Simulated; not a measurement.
```
CELL_PARAMETERS angstrom
4.11639 0.00000 0.00000
0.00000 4.11639 0.00000
0.00000 0.00000 5.28874
ATOMIC_POSITIONS crystal
Tl 0.00000 0.00000 0.00000
Tl 0.50000 0.50000 0.50000
F 0.00000 0.00000 0.50000
F 0.50000 0.50000 0.00000
```

Space group I4/mmm.

The calculation used DFT PBE+D3(BJ), scalar-relativistic, plane waves, PAW.

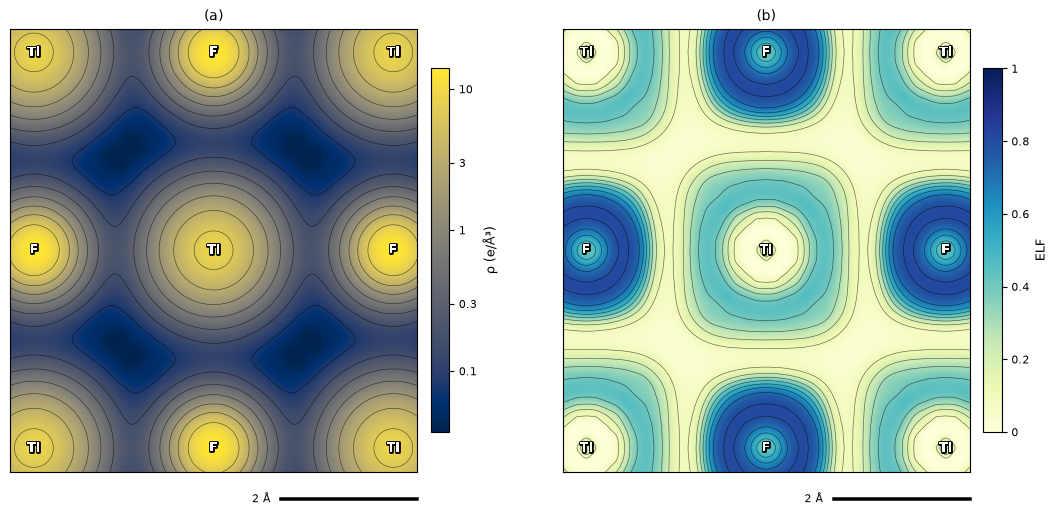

TlF. (a) valence charge density (pseudo); (b) electron localisation function on the (110) plane of the conventional cell.

Core electrons are frozen (PAW), and the valence fields are smoothed inside the atomic spheres.

Question: What do the fields say about this system?

Answer: Atoms in the plane: Tl and F.
Tl–F (2.64 Å): ρ is about 0.22 e/Å³ halfway, with its minimum of 0.2 e/Å³ about 1.5 Å from Tl; the ELF is about 0.10 at the midpoint (no shared electron pair shows on this line).
Tl–F (2.91 Å): ρ is about 0.13 e/Å³ halfway; the ELF is about 0.10 at the midpoint; no shared electron pair shows on this line.
Between the atoms the lowest density in this plane is 0.04 e/Å³.

Question: Metal or insulator at this level of theory?

Answer: It is gapped, with a Kohn–Sham gap of 2.1 eV on the k-point mesh, an upper bound to the gap of this method.

Time and hardware: the PBE+D3(BJ) single point behind this (2 atoms in its input) took 2.8 s of wall time on one thread of Arm Neoverse V2, with a peak memory of 0.33 GiB. The command was `dft run input.yaml --threads 1 --pin off --max-ram 2048MiB --backend cpu --events-out ev --progress --plain --runs-dir out`. The host was shared, and the program was a development build.
